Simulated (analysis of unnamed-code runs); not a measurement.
# Se_Cl in Li₂ZnCl₄: formation energy and charge states

Se on a Cl site (Se_Cl) in Li₂ZnCl₄ (Fd3̄m), in a supercell of 56 atoms. The total energies were computed with PBEsol. Formation energies are given with chemical potentials of the pure elements. For Cl that is the Cl-rich limit. Other conditions shift all charge states alike, by an amount that depends on the compounds of Se too. Each straight piece belongs to one charge state, whose charge is the slope; dots mark the transition levels.

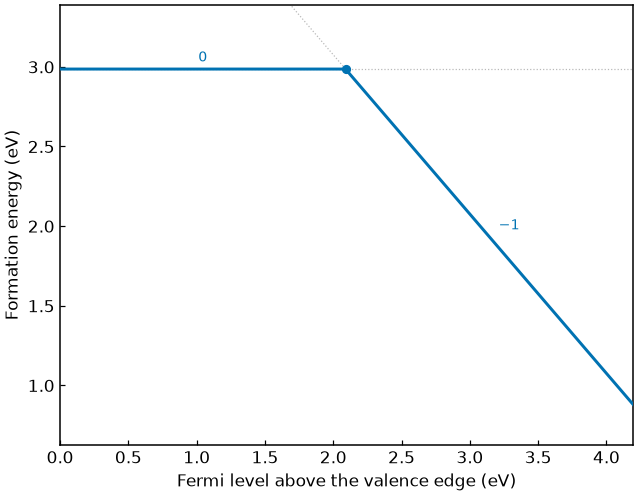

From the valence edge to the conduction edge the lowest charge state goes 0 → −1. The transition level is ε(0/−1) = 2.09 eV above the valence edge.

Charge states from 0 to −1 were run. Charged states carry corrections for the periodic images and the potential's zero, of up to 0.17 eV. The gap of 4.20 eV is that of PBEsol, which is as a rule too small; with a hybrid functional levels can move by an eV or more too. The chemical potential of Se is that of the pure element; where a compound with the host's elements holds it more firmly, the true limit is lower, which raises all these energies alike and leaves the levels alone. Whether Li₂ZnCl₄ takes this structure at room conditions isn't tested here.

Measured cost of this study's runs, whether or not they are used above (cutoff 420 eV), all on 2 threads of Arm Neoverse V1, shared host:

| run | level | formula | atoms | charge | k-mesh | wall time |
| --- | --- | --- | --- | --- | --- | --- |
| cell relaxation | PBEsol | Se | 3 | 0 | 6×6×5 | 20 s |
| relaxation of atoms | PBEsol | Li16Zn8SeCl31 | 56 | -1 | 1×1×1 | 2.4 min |
| relaxation of atoms | PBEsol, spin-polarised | Li16Zn8SeCl31 | 56 | 0 | 1×1×1 | 8.6 min |
